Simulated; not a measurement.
# ε₂ of Cs₂CdCl₄: revPBE and PBE compared

Cs₂CdCl₄ (space group I4/mmm, No. 139); a = 5.260 Å and c = 16.880 Å. The same cell was run with revPBE and PBE on 8 × 8 × 8 k-points, from independent transitions between the bands. The plot shows ε₂ for a field across the optic axis.

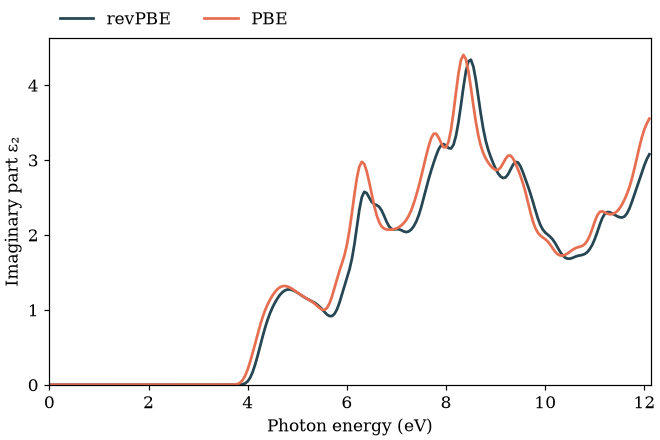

| functional | smallest vertical gap (eV) | ε∞, field across the optic axis |
| --- | --- | --- |
| revPBE | 4.09 | 3.12 |
| PBE | 3.97 | 3.19 |

revPBE opens the widest vertical gap, 4.09 eV, 0.12 eV more than PBE, and has the lowest ε∞. Small bumps can be left over from the k-mesh. The attraction between electron and hole is left out; with a gap this wide it binds excitons that shape the first part of a measured spectrum. Local fields are left out. With revPBE the smallest gap of all, 3.51 eV on the mesh, is indirect; the weak absorption that sets in there needs phonons and is missing here. All of these functionals as a rule give too small a gap.

Unless a measurement is named, the values are calculated.

Run times and hardware (SCF and optical response, Cs2CdCl4, 7 atoms, k-mesh 6×6×6, cutoff 420 eV, dense mesh 8×8×8), all on 4 threads of Arm Neoverse V1, shared host:

| level | wall time |
| --- | --- |
| PBE | 4.2 min |
| revPBE | 4 min |
